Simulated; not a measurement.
# Charge state +1 of Tl_Li in LiF (Fm-3m), part 2 of 2

One charge state (+1) of a substitutional impurity in LiF (Fm-3m), run in a cell of 54 host atoms with 1 Li taken out and 1 Tl put in.

Plane-wave PAW DFT, PBEsol; relaxation and single points of a defect supercell at fixed charge in a uniform background.

So far: The starting structure; Geometry, PBEsol.

**3. Single point on the relaxed structure**

Level of this step: plane-wave PAW DFT, PBEsol; single point of a charged defect supercell on the structure relaxed with PBEsol; PAW set soft_1.

Defect states can disperse in a cell of this size, so the energy is taken again at a 2×2×2 shifted mesh, on the relaxed structure. This run also reports how far each state near the gap is spread, and the spin density at the nuclei.

The sampling is now a 2×2×2 shifted mesh.

The input, qp1_M1.point/input.yaml:

```yaml
crystal:
  checkpoint: "../qp1_M1.relax.run"
  host: checkpoint
total_charge: 1
basis:
  ecutwfc: 420
  xc_grid: 2
hamiltonian:
  xc: pbesol
  pseudopotentials: { kind: paw, paw: { folder: soft_1 }, xc_functional: pbe }
kpoints:
  mp_grid: { grid: [2, 2, 2], shift: [0.5, 0.5, 0.5] }
magnetization:
  spin_polarized: true
  initial_magnetization: 1
  spin_locking: { lock_magnetization: hard }
scf:
  occupations: { method: fermi_dirac, width: 0.01 }
  max_iter: 60
output:
  forces: true
  eigenvalues: true
  charged_corrections:
    epsilon: 2.09
    static_epsilon: 9.46
    defect_position: [0.666667, 0.666667, 0.333333]
  eigenstates: { localisation: true }
  populations: true
  efg: {}
  band_densities: [{ bands: [v1, v1] }, { bands: [c1, c1] }]
  write_density: true
  write_potential: true
  volumetric_format: npy
  elf: true
checkpoint:
  read: "../qp1_M1.relax.run"
  write: "../qp1_M1.point.run"
  compress: false
  write_wavefunctions: false
  write_every: 100000
```

On the command line:

```sh
$ dft run input.yaml --threads 4 --pin off --max-ram 7536MiB --backend cpu --events-out ev --progress --plain --runs-dir out
```

Numbers of over 12 decimals in the logs are rounded to 6 here.

Output:

```text
[...]
crystal.checkpoint: the structure is that of <dir>, a `relax` run, at its step 6: its result, under pbesol at a charge of 1 e; 54 atoms read, 0 with a starting moment; crystal.structure_sha256 for this input is
Tl: output.efg is read without spin–orbit coupling, which moves field gradients at and beside such atoms by some per cent and up to a factor of two; PAW files take it under magnetization.noncollinear and magnetization.spin_orbit
[...]
Crystal: 54 atoms, lattice volume = 434.138 Å³
Basis set: ecut = 420 eV, 8441 PW (Γ), exchange–correlation on 120×120×120 points (8 copies of the dense FFT grid, shifted against one another)
Bands: 194, of which v1, the nominal top of the filled ones, is band 140 counted from 1 (139 counted from 0)
Symmetry: 1 space group operations
[...]
k-points: 4 of 8 (time reversal used)
[...]
Stability of the state it starts from, as read at its close in the collinear treatment: not read negative (Ritz values of 1 − χ₀K, real part plus size of imaginary part, from 1.1 to 1.2, by its mixing steps under no symmetry); [...]
Starting moments: Σ|m| = 1 μB on 54 of 54 sites; this step starts from the density that it was given
[...]
iter 1 solved again at ethr=9.60e-7 eV; its pass at ethr=3.10e-3 eV (dr2=2.68e-3 eV) is discarded
[...]
SCF iter   7: F=-38270.479582 eV  HF=-38270.479582 eV  |F-HF|=2.04e-10  |Δ(HF+E_count)|=  1.46e-11  Δρ=3.66e-7 (↑3.66e-7 ↓3.10e-7)  dr2=1.50e-9  dr2_m=6.82e-11  M=1.000 μB ∫|m|=1.081 μB  ethr=1.12e-11  ⟨swp⟩=6.0  Hψ=6474  notcnv=0
SCF 1 converged in 7 iterations: F = -38270.479582 eV  dr2 = 1.50e-9
[...]
SCF converged after 7 iterations
[...]
Magnetization: 1.0000 μB (140.0000 up, 139.0000 down)
Absolute magnetization: 1.0498 μB (∫|ρ↑−ρ↓|, with the PAW one-centre terms)
[...]
Per-site moments (μB) at R_I (Å): [(0.00143545, 0.756418), (0.00110069, 0.791449), (1.9533242074379057e-5, 0.823472), [... 51 left out ...]
Free energy (F): -38270.479582 eV
[...]
Internal energy: -38270.479582 eV  (E = F + TS)
E sigma→0 (E₀):  -38270.479582 eV
Fermi energy:    5.329239 (↑ 7.810933, ↓ 3.634646) eV
[...]
--- Forces (eV/Å), atoms counted from 1 ---
  atom   1  Li     0.00233140     0.00238624    -0.00259023
  atom   2  F     -0.00549653    -0.00705143     0.00034101
  [... 25 atoms left out ...]
  atom  28  F      0.01616666     0.01755397    -0.01899914
  [... 3 atoms left out ...]
  atom  32  F      0.01909335    -0.01749373     0.01729157
  atom  33  Li     0.00221603     0.00493108     0.00563056
  atom  34  F      0.01763605    -0.01834821    -0.01956087
  atom  35  Li    -0.00790245    -0.00008284     0.00832580
  [... 8 atoms left out ...]
  atom  44  F     -0.02028093     0.01762767     0.01779629
  atom  45  Li     0.00503681     0.00312481     0.00607329
  atom  46  F     -0.01435441     0.01960453    -0.01971236
  [... 3 atoms left out ...]
  atom  50  F     -0.01223413    -0.01955261     0.02004218
  atom  51  Tl     0.00194284    -0.00124195     0.00002192
  [... 3 atoms left out ...]
  max |Σ_I F_I| component: 5.89e-7 eV/Å
--- PAW observables at the nuclei: V_zz in 10²¹ V/m², potentials from the cell's mean, atoms counted from 1 ---
  [... 54 lines on atoms farther from the defect left out ...]
  atom  28  F  V_zz =    +3.852732   η = 0.0076   by run symmetry: allowed
            electrostatic potential = -735.361140 V   contact ρ = 3116.633636 e/Å³   contact ρ_s (e/Å³): all electrons +0.789324, valence +0.971440
  [... 6 lines on atoms farther from the defect left out ...]
  atom  32  F  V_zz =    +3.852615   η = 0.0085   by run symmetry: allowed
[...]
atom  33  Li V_zz =    +0.106267   η = 0.3046   by run symmetry: allowed
[...]
atom  34  F  V_zz =    +3.852310   η = 0.0077   by run symmetry: allowed
[...]
atom  35  Li V_zz =    +0.109718   η = 0.1843   by run symmetry: allowed
[...]
atom  44  F  V_zz =    +3.851269   η = 0.0083   by run symmetry: allowed
[...]
atom  45  Li V_zz =    +0.106052   η = 0.3077   by run symmetry: allowed
[...]
atom  46  F  V_zz =    +3.853931   η = 0.0085   by run symmetry: allowed
[...]
atom  50  F  V_zz =    +3.850879   η = 0.0072   by run symmetry: allowed
[...]
atom  51  Tl V_zz =    -0.680885   η = 0.0451   by run symmetry: allowed
[...]
--- Charged-cell corrections in eV (Makov–Payne, q = +1.000 e, ε = 2.090 of the electrons, 9.460 with the ions) ---
[...]
E_corr1          = +1.314032  (monopole, q²α_M/2εL)
  F Makov-Payne    = n/a  (the rows are of the electrons' constant alone; dft place-levels tells what screens the charge)
[...]
--- Band table (eV; the first three rows and the last of 8) ---
[...]
[... further k-points left out ...]
--- Löwdin populations: 54 sites ---
  site symbol       q [e]    m [muB]
     0     Li      2.2156     0.0011
     1      F      7.7172     0.0014
  [... 25 atoms left out ...]
    27      F      7.5957     0.0718
  [... 3 atoms left out ...]
    31      F      7.5958     0.0718
    32     Li      2.2090     0.0040
    33      F      7.5958     0.0719
    34     Li      2.2088     0.0041
  [... 8 atoms left out ...]
    43      F      7.5958     0.0716
    44     Li      2.2090     0.0040
    45      F      7.5958     0.0717
  [... 3 atoms left out ...]
    49      F      7.5958     0.0716
    50     Tl     12.3507     0.4806
  [... 3 atoms left out ...]
  spilling = 0.005517 (of n_electrons = 279.000000)
--- Band densities, each state counted as filled ---
  window                                       electrons  max residual (eV)  cut levels
  bands: [v1, v1]                    1.000000 + 1.000000             8.7e-5           0
  bands: [c1, c1]                    1.000000 + 1.000000             1.1e-4           0
```

Wall time 70 s (4 threads of Arm Neoverse V1, shared host); peak memory 2 GiB.

Under PBEsol at a 2×2×2 shifted mesh the largest force component on this structure is 0.02 eV/Å.

From eigenstates.tsv, first k-point; energies on the run's zero. The participation number counts the atoms that a state is spread over, of 54; bands count from 0.

```tsv
spin	band	energy (eV)	occupation	participation	largest share on	share
down	133	1.606	1.00	23.7	F8	0.08
down	134	1.607	1.00	23.8	F54	0.07
down	135	1.679	1.00	18.7	F2	0.08
down	136	1.679	1.00	18.7	F12	0.08
down	137	1.749	1.00	24.7	F36	0.07
down	138	1.749	1.00	24.6	F10	0.07
down	139	5.487	0.00	5.5	Tl51	0.37
down	140	10.723	0.00	14.5	Tl51	0.20
down	141	10.841	0.00	11.5	Tl51	0.23
down	142	10.844	0.00	11.5	Tl51	0.23
down	143	11.650	0.00	49.8	F6	0.04
up	134	1.590	1.00	22.3	F4	0.05
up	135	1.648	1.00	19.4	F2	0.08
up	136	1.648	1.00	19.4	F12	0.09
up	137	1.722	1.00	23.7	F26	0.07
up	138	1.723	1.00	23.6	F10	0.07
up	139	5.092	1.00	5.5	Tl51	0.37
up	140	10.488	0.00	12.6	Tl51	0.22
up	141	10.576	0.00	10.5	Tl51	0.25
up	142	10.579	0.00	10.5	Tl51	0.25
up	143	11.629	0.00	49.8	F6	0.04
up	144	12.361	0.00	37.1	F26	0.04
```

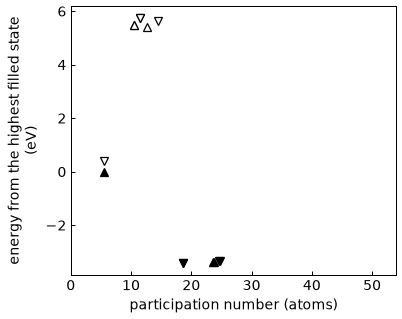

States next to the filling edge at the first k-point: energy against spread. Filled marks are occupied, open marks empty; triangles up and down are the spins.

Under PBEsol at the first k-point of a 2×2×2 shifted mesh, the highest filled state is spin up, spread over 6 of 54 atoms, and the lowest empty one, 0.40 eV above it, is spin down, spread over 5 of 54 atoms.

Valence electrons by atom (Löwdin), nearest atoms first, with the excess over far atoms of the same element, which can also hold differences between inequivalent host sites (the log counts sites from 0):

```tsv
atom	distance from the centre (Å)	electrons	excess
Tl51	0.01	12.351	-
F28	2.24	7.596	-0.121
F32	2.25	7.596	-0.121
F44	2.25	7.596	-0.121
F34	2.25	7.596	-0.121
F46	2.25	7.596	-0.121
F50	2.25	7.596	-0.121
Li33	2.96	2.209	-0.007
```

The largest moments in the atoms' spheres: Tl51 0.18, F34 0.08, F28 0.08, F32 0.08, F46 0.08, F50 0.08 μB.

Isotropic hyperfine couplings from the contact spin densities (Fermi contact term with core polarisation, no dipolar part), the largest:

```tsv
atom	isotope	distance from the centre (Å)	contact spin density (e/Å³)	A (MHz)
Tl51	205Tl	0.01	308	119773.0
F34	19F	2.25	0.790	492.4
F28	19F	2.24	0.789	492.1
F32	19F	2.25	0.789	491.7
F46	19F	2.25	0.788	491.0
F50	19F	2.25	0.787	490.8
F44	19F	2.25	0.786	490.4
F16	19F	3.44	0.0155	9.7
F30	19F	3.44	0.0155	9.7
F20	19F	3.45	0.0155	9.6
```

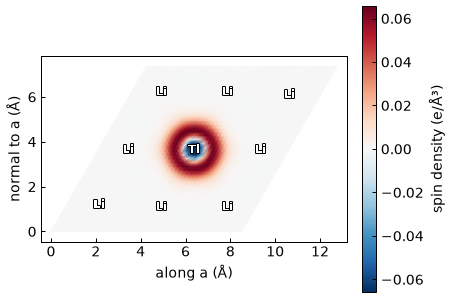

Spin density in the ac plane at fractional y = 0.667, through the centre, with atoms of Li and Tl within 0.45 Å of it.

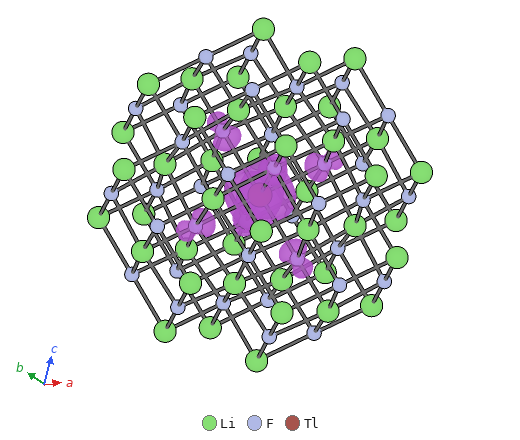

Surfaces of spin density = ±0.051 e/Å³, which hold about 50 % of the integral of its size. The two colours are the two signs. Atoms within 5.5 Å of the centre are drawn.

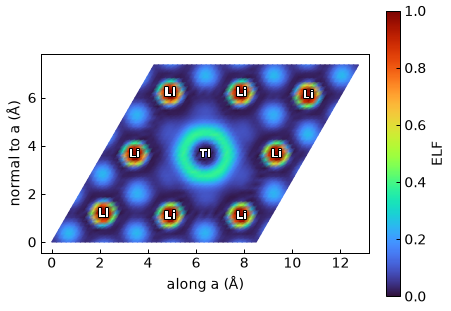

ELF in the ac plane at fractional y = 0.667, through the centre, with atoms of Li and Tl within 0.45 Å of it. It is the smooth field of the valence electrons, not physical close to the nuclei.

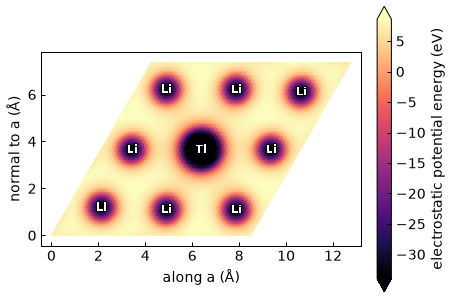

Electrostatic potential energy in the ac plane at fractional y = 0.667, through the centre, with atoms of Li and Tl within 0.45 Å of it. With pseudopotentials it is smooth inside the atoms' cores, unlike the true potential.

From the caveats of place-levels on the PBEsol run of this state at a 2×2×2 shifted mesh, each cut to its opening words:

- charge +1 (1 μB): its alignment with the host at atomic sites is doubtful: the cell is too small to show whether the defect's potential has decayed: take a larger one

**4. What came out**

| Quantity | Value |
| --- | --- |
| charge | +1 |
| total moment | 1.00 μB, locked in the input |
| energy gained in the first finished relaxation of this state as set up | 5.38 eV, from the randomly displaced start |
| largest displacement from the ideal sites | 0.25 Å |
| neighbours of Tl51 | F 2.25, F 2.25, F 2.25, F 2.25, F 2.25, F 2.25 Å |
| correction by place-levels, image charge and alignment (PBEsol) | 1.02 eV |
| move of Tl51 off its site | 0.00 Å |
| highest filled state at the first k-point | spin up, spread over 6 of 54 atoms |
| lowest empty state at the first k-point | 0.40 eV above it, spin down, spread over 5 of 54 atoms |
| largest moment in an atom's sphere | 0.18 μB on Tl51 |
| largest contact hyperfine coupling | 119773 MHz (205Tl, Tl51) |

At charge +1 the cell relaxes by 5.38 eV from its start (a figure that depends in part on that start) in its first finished relaxation; after the last one (PBEsol) atoms stand up to 0.25 Å from the ideal sites; at the first k-point the highest filled state is spread over 6 of 54 atoms and the lowest empty one lies 0.40 eV above it. place-levels (PBEsol) holds charge +1 at 1 μB, and puts (+1/0) at 3.28 eV above the valence top, with a gap of 9.06 eV. The energy fell by 5.376 eV from the randomly displaced start; against the sites as typed, F34 ends farthest off, by 0.25 Å, once the mean shift is taken out. Against a neutral run at the same places, place-levels reads the difference in charge as narrow (1.14 Å where it is widest against the cell, wide from 1.20 Å); the carrier so read can be that of either run. Keep in mind: the images are only 8.5 Å apart; PBEsol makes the gap too small and tends to spread out bound carriers; spin–orbit coupling, which can matter with heavy atoms, is left out.

[Logs are printed without paths, hosts, clocks, repeated set-up lines and the standing remarks that a program may print on its own settings, such as how far it seeks lower states.]

[Hosts, paths, dates, database ids (printed as entryN), source tags and the programs' standing remarks are cut or masked in the printed files.]

[A defect's name tells the site on which it was built; relaxed atoms can leave that site.]

[For some hosts the program warned that the k-mesh of the response run may be too coarse for force constants and the static dielectric constant; such warnings are not shown here.]
